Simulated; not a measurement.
**Geometry relaxation of Sn₂H₃ (part 1 of 3)**

- system: Sn₂H₃ (30 atoms in the cell)
- method: DFT PBE, scalar-relativistic, plane waves, PAW, no spin polarisation

The structure derives from an entry of the Crystallography Open Database. It belongs to a series of runs on one base structure; here: wire along [1 1 1], 12 atoms a period, capped with H. Figures and captions count atoms from 1; the log counts them from 0 in places.

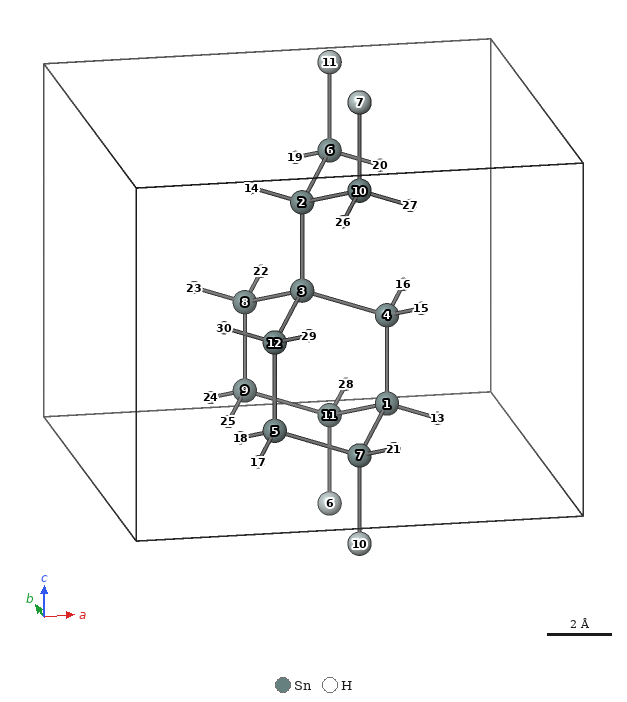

Fig. 1: The input geometry (ball-and-stick view of the cell of the calculation, with the vacuum cut short, seen slightly off an axis; neighbours outside the cell are drawn fainter; atoms are numbered from 1 in the order of the input). An atom can appear more than once, as a periodic image.

Summary

```tsv
quantity	value
outcome	converged
electrons treated	186
free energy	−72568.9232 eV
Fermi energy	−2.625 eV
gap on the k-point mesh	2.51 eV
final volume	3154.79 Å³
largest force (length of the vector) at the end	0.011 eV/Å
hardware	4 threads of Intel Xeon @ 2.50GHz (Skylake/Cascade Lake), 32 GiB of memory available, shared host
wall time	6.7 min (CPU time 26 min)
peak memory	5 GiB
```

Remarks

Warnings of the run: the exchange-correlation potential is rough where the density is thin.

The input
```yaml
crystal:
  lattice:
    - [16.3, 0.0, 0.0]
    - [0.0, 16.8, 0.0]
    - [0.0, 0.0, 11.5261910506]
  atoms:
    - { symbol: Sn, position: [0.6250038014, 0.5, 0.1666666667] }
    - { symbol: Sn, position: [0.4583320662, 0.5, 0.75] }
    - { symbol: Sn, position: [0.4583320662, 0.5, 0.5] }
    - { symbol: Sn, position: [0.6250038014, 0.5, 0.4166666667] }
    - { symbol: Sn, position: [0.3749961986, 0.3599539348, 0.1666666667] }
    - { symbol: Sn, position: [0.5416679338, 0.6400460652, 0.8333333333] }
    - { symbol: Sn, position: [0.5416679338, 0.3599539348, 0.0833333333] }
    - { symbol: Sn, position: [0.3749961986, 0.6400460652, 0.4166666667] }
    - { symbol: Sn, position: [0.3749961986, 0.6400460652, 0.1666666667] }
    - { symbol: Sn, position: [0.5416679338, 0.3599539348, 0.8333333333] }
    - { symbol: Sn, position: [0.5416679338, 0.6400460652, 0.0833333333] }
    - { symbol: Sn, position: [0.3749961986, 0.3599539348, 0.4166666667] }
    - { symbol: H, position: [0.7244903997, 0.5, 0.1169248803] }
    - { symbol: H, position: [0.3588454679, 0.5, 0.7997417864] }
    - { symbol: H, position: [0.6747471006, 0.4164063024, 0.4664084531] }
    - { symbol: H, position: [0.6747471006, 0.5835936976, 0.4664084531] }
    - { symbol: H, position: [0.3252528994, 0.2763602372, 0.1169248803] }
    - { symbol: H, position: [0.3252528994, 0.4435476323, 0.1169248803] }
    - { symbol: H, position: [0.4919246347, 0.7236397628, 0.7835915469] }
    - { symbol: H, position: [0.6411545321, 0.6400460652, 0.7835915469] }
    - { symbol: H, position: [0.5914112329, 0.2763602372, 0.1330751197] }
    - { symbol: H, position: [0.4247394977, 0.7236397628, 0.4664084531] }
    - { symbol: H, position: [0.2755096003, 0.6400460652, 0.4664084531] }
    - { symbol: H, position: [0.3252528994, 0.7236397628, 0.1169248803] }
    - { symbol: H, position: [0.3252528994, 0.5564523677, 0.1169248803] }
    - { symbol: H, position: [0.4919246347, 0.2763602372, 0.7835915469] }
    - { symbol: H, position: [0.6411545321, 0.3599539348, 0.7835915469] }
    - { symbol: H, position: [0.5914112329, 0.7236397628, 0.1330751197] }
    - { symbol: H, position: [0.4247394977, 0.2763602372, 0.4664084531] }
    - { symbol: H, position: [0.2755096003, 0.3599539348, 0.4664084531] }
basis:
  ecutwfc: 420
kpoints:
  mp_grid: { grid: [1, 1, 5] }
hamiltonian:
  xc: pbe
scf:
  occupations: { method: gaussian, width: 0.05 }
output:
  forces: true
  stress: true
  eigenvalues: true
  populations: true
  write_density: true
  write_potential: true
  elf: true
  volumetric_format: npy
relax:
  adjacent_minimum: "off"
  f_tol: 0.02
  max_steps: 45
  cell: { fix: [a, b, alpha, beta, gamma], stress_tol: 0.03 }
```

Launch command:
```bash
dft run input.yaml --threads 4 --pin off --max-ram 11264MiB --backend cpu --events-out ev --progress --plain --runs-dir out
```

Output
```
Engine: dft, x86_64-unknown-linux-gnu
Pseudopotentials: kind: paw
Pseudopotential: Sn, paw, valence charge 14, recommended cutoff 420 eV (normal), Sn.paw
Pseudopotential: H, paw, valence charge 1, recommended cutoff 420 eV (normal), H.paw
Functional definition: PBE
  parameter kappa = 0.804
  parameter beta = 0.06672455060314922
  exchange = pbe_x(kappa = kappa, mu = beta*pi^2/3)
  correlation = pbe_c(beta = beta)
Crystal: 30 atoms, lattice volume = 3156.332 Å³
Basis set: ecut = 420 eV, 61769 PW (Γ), exchange–correlation on 240×240×160 points (8 copies of the dense FFT grid, shifted against one another)
Bands: 123, of which v1, the nominal top of the filled ones, is band 93 counted from 1 (92 counted from 0)
Symmetry: 2 space group operations
Space group: Pm (ITA 6), of the structure as read, at distance tolerance 1.5e-4 Å
k-points: 3 of 5 (time reversal used)
Non-local potential: Sn, projectors of the file, l = 0: 2, l = 1: 2, l = 2: 2, l = 3: 2
Non-local potential: H, projectors of the file, l = 0: 2, l = 1: 1
PAW form: soft (Blöchl's): semilocal exchange-correlation on the pseudo side does not see the compensation charge
PAW one-centre angular grid: Sn, 590 points (default); XC on 64 Gauss nodes
PAW one-centre angular grid: H, 110 points (default); XC on 64 Gauss nodes
Initial density: superposition of atomic densities (neutral atoms: chi_scale 0, normalization atom), corrected by the library's trained network
Initial wavefunctions: pseudopotential atomic-orbital guess
Functional: x = pbe(κ = 0.804, μ = 0.2195149727645171), c = pbe(β = 0.06672455060314922)
SCF iter   1: F=—  HF=-72568.668804 eV  |F-HF|=—  |Δ(HF+E_count)|=         —  Δρ=7.69e-4  dr2=3.73e-2  ethr=1.77e-3  ⟨swp⟩=9.7  Hψ=1844  notcnv=0  defer=29
preconditioner: auto → Resta (q_TF=auto, 1.702 Å⁻¹)  ε∞=1.4  [insulator: Δε(μ)=2.394 eV  Ē_g=8.009 eV  σ=0.050 eV  W_gap=1.00  n_scr=270 (ndim 8)  ℏωp=5.4 eV  f_vac=0.759  D(μ)=0.00/eV (n_scr^D=0)  ε∞_Penn≈1.4  vacuum switching on, ρ_ref=4.7e-3 e/Å³]
SCF iter   2: F=—  HF=-72568.684081 eV  |F-HF|=—  |Δ(HF+E_count)|=   1.53e-2  Δρ=3.74e-4  dr2=7.03e-3  ethr=2.01e-5  ⟨swp⟩=3.0  Hψ=814  notcnv=0  defer=74
SCF iter   3: F=—  HF=-72568.688864 eV  |F-HF|=—  |Δ(HF+E_count)|=   4.78e-3  Δρ=1.52e-4  dr2=2.39e-3  ethr=3.78e-6  ⟨swp⟩=3.0  Hψ=663  notcnv=0  defer=74
SCF iter   4: F=—  HF=-72568.689339 eV  |F-HF|=—  |Δ(HF+E_count)|=   4.75e-4  Δρ=4.99e-5  dr2=1.14e-4  ethr=1.29e-6  ⟨swp⟩=3.0  Hψ=638  notcnv=0  defer=74
SCF iter   5: F=—  HF=-72568.689499 eV  |F-HF|=—  |Δ(HF+E_count)|=   1.59e-4  Δρ=1.62e-5  dr2=1.15e-5  ethr=6.11e-8  ⟨swp⟩=3.0  Hψ=574  notcnv=0  defer=74
SCF iter   6: F=—  HF=-72568.689445 eV  |F-HF|=—  |Δ(HF+E_count)|=   5.33e-5  Δρ=4.01e-6  dr2=1.33e-6  ethr=6.21e-9  ⟨swp⟩=2.0  Hψ=394  notcnv=0  defer=74
SCF iter   7: F=—  HF=-72568.689446 eV  |F-HF|=—  |Δ(HF+E_count)|=   1.18e-6  Δρ=1.49e-6  dr2=1.70e-7  ethr=7.17e-10  ⟨swp⟩=2.3  Hψ=605  notcnv=0  defer=74
SCF iter   8: F=-72568.689447 eV  HF=-72568.689447 eV  |F-HF|=4.95e-8  |Δ(HF+E_count)|=   2.61e-7  Δρ=5.61e-7  dr2=1.52e-8  ethr=5.38e-11  ⟨swp⟩=26.3  Hψ=3502  notcnv=0
SCF 1 converged in 8 iterations: F = -72568.689447 eV  dr2 = 1.52e-8
  greatest PAW one-centre occupation: 0.990 electrons in one spin orbital (limit 2), on the Sn atom at site 3 (counted from 0), in its partial waves of l = 2
relax step   1: F+E_penalty+E_count = -72568.68944679 eV  Δ(F+E_penalty+E_count) = +0.000e0 eV  max|allowed force component| = 6.126e-1 eV/Å  Δτ_max = 0.0000 Å  P = -0.108 GPa  Ω = 3156.332 Å³  fix = [a, b, alpha, beta, gamma]  reactions: a -0.091, b -0.037 GPa; beta +0.002 GPa/rad  (8 SCF iters, dr2 threshold 1.00e-7 eV, accepted)
Crystal: 30 atoms, lattice volume = 3135.042 Å³
Basis set: ecut = 420 eV, 61301 PW (Γ), exchange–correlation on 240×240×160 points (8 copies of the dense FFT grid, shifted against one another)
Initial density: handed on by an earlier stage of this run
Initial wavefunctions: those handed on with the density
iter 1 solved again at ethr=2.47e-4 eV; its pass at ethr=3.10e-3 eV (dr2=4.59e-1 eV) is discarded
SCF iter   1: F=—  HF=-72568.548374 eV  |F-HF|=—  |Δ(HF+E_count)|=         —  Δρ=5.03e-3  dr2=4.58e-1  ethr=2.47e-4  ⟨swp⟩=5.3  Hψ=2193  notcnv=0
preconditioner: auto → Resta (q_TF=auto, 1.704 Å⁻¹)  ε∞=1.4  [insulator: Δε(μ)=2.621 eV  Ē_g=8.187 eV  σ=0.050 eV  W_gap=1.00  n_scr=270 (ndim 8)  ℏωp=5.4 eV  f_vac=0.766  D(μ)=0.00/eV (n_scr^D=0)  ε∞_Penn≈1.4  vacuum switching on, ρ_ref=4.9e-3 e/Å³]
SCF iter   2: F=—  HF=-72568.479865 eV  |F-HF|=—  |Δ(HF+E_count)|=   6.85e-2  Δρ=2.40e-3  dr2=9.97e-2  ethr=2.46e-4  ⟨swp⟩=3.7  Hψ=566  notcnv=0
SCF iter   3: F=—  HF=-72568.477283 eV  |F-HF|=—  |Δ(HF+E_count)|=   2.58e-3  Δρ=5.49e-4  dr2=2.59e-2  ethr=5.36e-5  ⟨swp⟩=3.7  Hψ=726  notcnv=0
SCF iter   4: F=—  HF=-72568.471066 eV  |F-HF|=—  |Δ(HF+E_count)|=   6.22e-3  Δρ=1.04e-4  dr2=5.21e-4  ethr=1.40e-5  ⟨swp⟩=3.0  Hψ=689  notcnv=0
SCF iter   5: F=—  HF=-72568.471075 eV  |F-HF|=—  |Δ(HF+E_count)|=   8.65e-6  Δρ=4.06e-5  dr2=9.60e-5  ethr=2.80e-7  ⟨swp⟩=3.0  Hψ=731  notcnv=0
SCF iter   6: F=—  HF=-72568.471088 eV  |F-HF|=—  |Δ(HF+E_count)|=   1.33e-5  Δρ=1.11e-5  dr2=8.61e-6  ethr=5.16e-8  ⟨swp⟩=2.3  Hψ=554  notcnv=0
SCF iter   7: F=-72568.471090 eV  HF=-72568.471090 eV  |F-HF|=1.32e-7  |Δ(HF+E_count)|=   1.64e-6  Δρ=3.84e-6  dr2=7.04e-7  ethr=1.61e-9  ⟨swp⟩=21.7  Hψ=3813  notcnv=0
SCF 2 converged in 7 iterations: F = -72568.471090 eV  dr2 = 7.04e-7
[... from here on the iterations of each SCF are left out, up to the last one ...]
relax step   2: F+E_penalty+E_count = -72568.47108990 eV  Δ(F+E_penalty+E_count) = +2.184e-1 eV  max|allowed force component| = 1.061e0 eV/Å  Δτ_max = 0.1947 Å  P = +0.234 GPa  Ω = 3135.042 Å³  energy of the carried Pulay correction = +1.927e-3 eV  fix = [a, b, alpha, beta, gamma]  (7 SCF iters, dr2 threshold 3.00e-6 eV, rejected (line search))
Crystal: 30 atoms, lattice volume = 3149.958 Å³
Basis set: ecut = 420 eV, 61617 PW (Γ), exchange–correlation on 240×240×160 points (8 copies of the dense FFT grid, shifted against one another)
preconditioner: auto → Resta (q_TF=auto, 1.703 Å⁻¹)  ε∞=1.4  [insulator: Δε(μ)=2.483 eV  Ē_g=8.047 eV  σ=0.050 eV  W_gap=1.00  n_scr=270 (ndim 8)  ℏωp=5.4 eV  f_vac=0.757  D(μ)=0.00/eV (n_scr^D=0)  ε∞_Penn≈1.4  vacuum switching on, ρ_ref=4.7e-3 e/Å³]
SCF 3 converged in 12 iterations: F = -72568.879604 eV  dr2 = 3.25e-11
relax step   3: F+E_penalty+E_count = -72568.87960431 eV  Δ(F+E_penalty+E_count) = -1.902e-1 eV  max|allowed force component| = 1.211e-1 eV/Å  Δτ_max = 0.0943 Å  P = -0.040 GPa  Ω = 3149.958 Å³  energy of the carried Pulay correction = +5.757e-4 eV  fix = [a, b, alpha, beta, gamma]  reactions: a -0.053, b -0.022 GPa; beta +0.003 GPa/rad  (12 SCF iters, accepted)
Crystal: 30 atoms, lattice volume = 3148.746 Å³
Basis set: ecut = 420 eV, 61569 PW (Γ), exchange–correlation on 240×240×160 points (8 copies of the dense FFT grid, shifted against one another)
preconditioner: auto → Resta (q_TF=auto, 1.703 Å⁻¹)  ε∞=1.4  [insulator: Δε(μ)=2.507 eV  Ē_g=8.075 eV  σ=0.050 eV  W_gap=1.00  n_scr=270 (ndim 8)  ℏωp=5.4 eV  f_vac=0.759  D(μ)=0.00/eV (n_scr^D=0)  ε∞_Penn≈1.4  vacuum switching on, ρ_ref=4.7e-3 e/Å³]
SCF 4 converged in 6 iterations: F = -72568.898358 eV  dr2 = 6.53e-7
relax step   4: F+E_penalty+E_count = -72568.89835822 eV  Δ(F+E_penalty+E_count) = -1.875e-2 eV  max|allowed force component| = 3.568e-2 eV/Å  Δτ_max = 0.0671 Å  P = -0.004 GPa  Ω = 3148.746 Å³  energy of the carried Pulay correction = +6.853e-4 eV  fix = [a, b, alpha, beta, gamma]  reactions: a -0.007, b -0.006 GPa; beta +0.003 GPa/rad  (6 SCF iters, dr2 threshold 9.17e-7 eV, accepted)
Crystal: 30 atoms, lattice volume = 3147.993 Å³
preconditioner: auto → Resta (q_TF=auto, 1.703 Å⁻¹)  ε∞=1.4  [insulator: Δε(μ)=2.521 eV  Ē_g=8.082 eV  σ=0.050 eV  W_gap=1.00  n_scr=270 (ndim 8)  ℏωp=5.4 eV  f_vac=0.759  D(μ)=0.00/eV (n_scr^D=0)  ε∞_Penn≈1.4  vacuum switching on, ρ_ref=4.7e-3 e/Å³]
SCF 5 converged in 7 iterations: F = -72568.912488 eV  dr2 = 6.61e-8
relax step   5: F+E_penalty+E_count = -72568.91248784 eV  Δ(F+E_penalty+E_count) = -1.413e-2 eV  max|allowed force component| = 4.703e-2 eV/Å  Δτ_max = 0.1033 Å  P = +0.012 GPa  Ω = 3147.993 Å³  energy of the carried Pulay correction = +7.533e-4 eV  fix = [a, b, alpha, beta, gamma]  reactions: a +0.008, b +0.007 GPa; beta +0.008 GPa/rad  (7 SCF iters, dr2 threshold 7.96e-8 eV, accepted)
Crystal: 30 atoms, lattice volume = 3149.501 Å³
Basis set: ecut = 420 eV, 61585 PW (Γ), exchange–correlation on 240×240×160 points (8 copies of the dense FFT grid, shifted against one another)
preconditioner: auto → Resta (q_TF=auto, 1.703 Å⁻¹)  ε∞=1.4  [insulator: Δε(μ)=2.514 eV  Ē_g=8.077 eV  σ=0.050 eV  W_gap=1.00  n_scr=270 (ndim 8)  ℏωp=5.4 eV  f_vac=0.758  D(μ)=0.00/eV (n_scr^D=0)  ε∞_Penn≈1.4  vacuum switching on, ρ_ref=4.7e-3 e/Å³]
SCF 6 converged in 7 iterations: F = -72568.920558 eV  dr2 = 1.13e-7
relax step   6: F+E_penalty+E_count = -72568.92055847 eV  Δ(F+E_penalty+E_count) = -8.071e-3 eV  max|allowed force component| = 4.113e-2 eV/Å  Δτ_max = 0.1492 Å  P = +0.004 GPa  Ω = 3149.501 Å³  energy of the carried Pulay correction = +6.170e-4 eV  fix = [a, b, alpha, beta, gamma]  reactions: a +0.013, b -0.010 GPa; beta +0.003 GPa/rad  (7 SCF iters, dr2 threshold 1.38e-7 eV, accepted)
Crystal: 30 atoms, lattice volume = 3153.312 Å³
Basis set: ecut = 420 eV, 61681 PW (Γ), exchange–correlation on 240×240×160 points (8 copies of the dense FFT grid, shifted against one another)
preconditioner: auto → Resta (q_TF=auto, 1.702 Å⁻¹)  ε∞=1.4  [insulator: Δε(μ)=2.513 eV  Ē_g=8.075 eV  σ=0.050 eV  W_gap=1.00  n_scr=270 (ndim 8)  ℏωp=5.4 eV  f_vac=0.759  D(μ)=0.00/eV (n_scr^D=0)  ε∞_Penn≈1.4  vacuum switching on, ρ_ref=4.7e-3 e/Å³]
SCF 7 converged in 7 iterations: F = -72568.922175 eV  dr2 = 1.53e-8
relax step   7: F+E_penalty+E_count = -72568.92217506 eV  Δ(F+E_penalty+E_count) = -1.617e-3 eV  max|allowed force component| = 1.991e-2 eV/Å  Δτ_max = 0.0492 Å  P = +0.001 GPa  Ω = 3153.312 Å³  energy of the carried Pulay correction = +2.726e-4 eV  fix = [a, b, alpha, beta, gamma]  reactions: a -0.005, b +0.008 GPa; beta +0.003 GPa/rad  (7 SCF iters, dr2 threshold 1.06e-7 eV, accepted)
Crystal: 30 atoms, lattice volume = 3153.900 Å³
Basis set: ecut = 420 eV, 61697 PW (Γ), exchange–correlation on 240×240×160 points (8 copies of the dense FFT grid, shifted against one another)
preconditioner: auto → Resta (q_TF=auto, 1.702 Å⁻¹)  ε∞=1.4  [insulator: Δε(μ)=2.509 eV  Ē_g=8.074 eV  σ=0.050 eV  W_gap=1.00  n_scr=270 (ndim 8)  ℏωp=5.4 eV  f_vac=0.758  D(μ)=0.00/eV (n_scr^D=0)  ε∞_Penn≈1.4  vacuum switching on, ρ_ref=4.7e-3 e/Å³]
SCF 8 converged in 10 iterations: F = -72568.923228 eV  dr2 = 1.27e-11
relax step   8: F+E_penalty+E_count = -72568.92322812 eV  Δ(F+E_penalty+E_count) = -1.053e-3 eV  max|allowed force component| = 1.310e-2 eV/Å  Δτ_max = 0.0419 Å  P = -0.001 GPa  Ω = 3153.900 Å³  energy of the carried Pulay correction = +2.195e-4 eV  fix = [a, b, alpha, beta, gamma]  reactions: a -0.004, b -0.000 GPa; beta +0.001 GPa/rad  (10 SCF iters, accepted)
Crystal: 30 atoms, lattice volume = 3154.788 Å³
Basis set: ecut = 420 eV, 61721 PW (Γ), exchange–correlation on 240×240×160 points (8 copies of the dense FFT grid, shifted against one another)
preconditioner: auto → Resta (q_TF=auto, 1.702 Å⁻¹)  ε∞=1.4  [insulator: Δε(μ)=2.508 eV  Ē_g=8.074 eV  σ=0.050 eV  W_gap=1.00  n_scr=270 (ndim 8)  ℏωp=5.4 eV  f_vac=0.758  D(μ)=0.00/eV (n_scr^D=0)  ε∞_Penn≈1.4  vacuum switching on, ρ_ref=4.7e-3 e/Å³]
SCF 9 converged in 9 iterations: F = -72568.923326 eV  dr2 = 3.90e-11
relax step   9: F+E_penalty+E_count = -72568.92332601 eV  Δ(F+E_penalty+E_count) = -9.789e-5 eV  max|allowed force component| = 1.117e-2 eV/Å  Δτ_max = 0.0364 Å  P = -0.001 GPa  Ω = 3154.788 Å³  energy of the carried Pulay correction = +1.394e-4 eV  fix = [a, b, alpha, beta, gamma]  reactions: a +0.001, b -0.004 GPa; beta -0.001 GPa/rad  (9 SCF iters, accepted)
Initial wavefunctions: pseudopotential atomic-orbital guess (no wavefunctions were taken with the density)
iter 1 solved again at ethr=4.15e-7 eV; its pass at ethr=3.10e-3 eV (dr2=7.72e-4 eV) is discarded
SCF iter   1: F=—  HF=-72568.923198 eV  |F-HF|=—  |Δ(HF+E_count)|=         —  Δρ=9.52e-7  dr2=1.58e-8  ethr=4.15e-7  ⟨swp⟩=6.3  Hψ=3047  notcnv=0
eigensolver tolerance schedule: the retry pair's looser diagonalisation over-reported the residual by 48780.87 of it (diagonalisation noise at an unbounded share of the residual, at the tolerance the schedule requests for it); recorded, not acted on — ethr = c·dr2/N_el stays at c = 1.0e-1
SCF iter   2: F=—  HF=-72568.923163 eV  |F-HF|=—  |Δ(HF+E_count)|=   3.51e-5  Δρ=6.43e-7  dr2=9.81e-9  ethr=8.51e-12  ⟨swp⟩=4.0  Hψ=1013  notcnv=0
SCF iter   3: F=—  HF=-72568.923163 eV  |F-HF|=—  |Δ(HF+E_count)|=   2.12e-9  Δρ=4.13e-7  dr2=2.57e-9  ethr=5.27e-12  ⟨swp⟩=2.3  Hψ=649  notcnv=0
SCF iter   4: F=—  HF=-72568.923163 eV  |F-HF|=—  |Δ(HF+E_count)|=   1.78e-9  Δρ=1.15e-7  dr2=4.47e-10  ethr=1.38e-12  ⟨swp⟩=2.0  Hψ=648  notcnv=0
SCF iter   5: F=-72568.923163 eV  HF=-72568.923163 eV  |F-HF|=5.82e-11  |Δ(HF+E_count)|=  1.75e-10  Δρ=3.61e-8  dr2=3.71e-11  ethr=1.00e-12  ⟨swp⟩=12.7  Hψ=2386  notcnv=0
SCF 10 converged in 5 iterations: F = -72568.923163 eV  dr2 = 3.71e-11
relax step  10: F+E_penalty+E_count = -72568.92316266 eV  Δ(F+E_penalty+E_count) = +1.634e-4 eV  max|allowed force component| = 1.116e-2 eV/Å  Δτ_max = 0.0000 Å  P = -0.001 GPa  Ω = 3154.788 Å³  fix = [a, b, alpha, beta, gamma]  reactions: a -0.000, b -0.004 GPa; beta -0.001 GPa/rad  stress off target by 1.46e-4 GPa on what of the cell is left free  SCF on the basis re-selected at this cell (its energy is not comparable with the rows above)  (5 SCF iters)
```

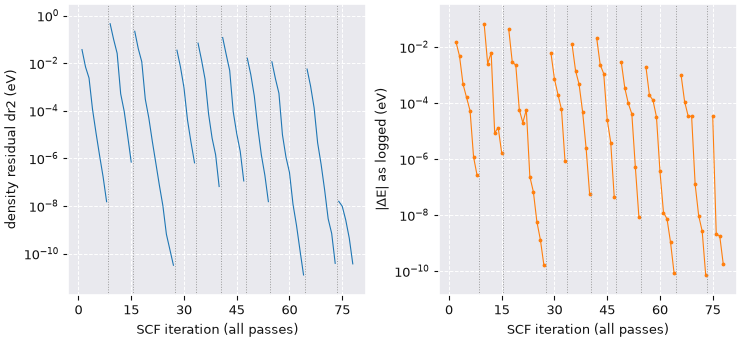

Fig. 2: Convergence of the self-consistent field: density residual dr2 and size of the energy change against the SCF iteration. The dotted lines part the SCF passes of the relaxation: geometry steps, rejected trials and re-solves on a re-selected basis. The 10 passes take 5 to 12 iterations each, 78 in all.

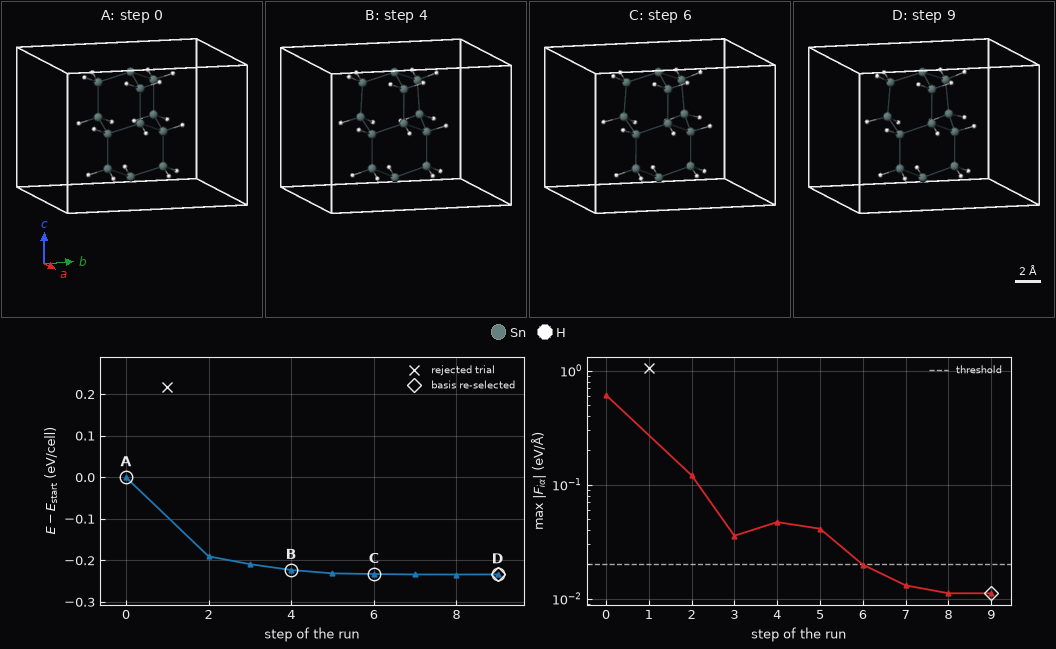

Fig. 3: Frames of the relaxation (ball-and-stick view of the cell of the calculation, with the vacuum cut short (origin shifted), seen slightly off an axis) above the curves, on which the letters mark them (the first geometry is step 0 here and step 1 in the log).
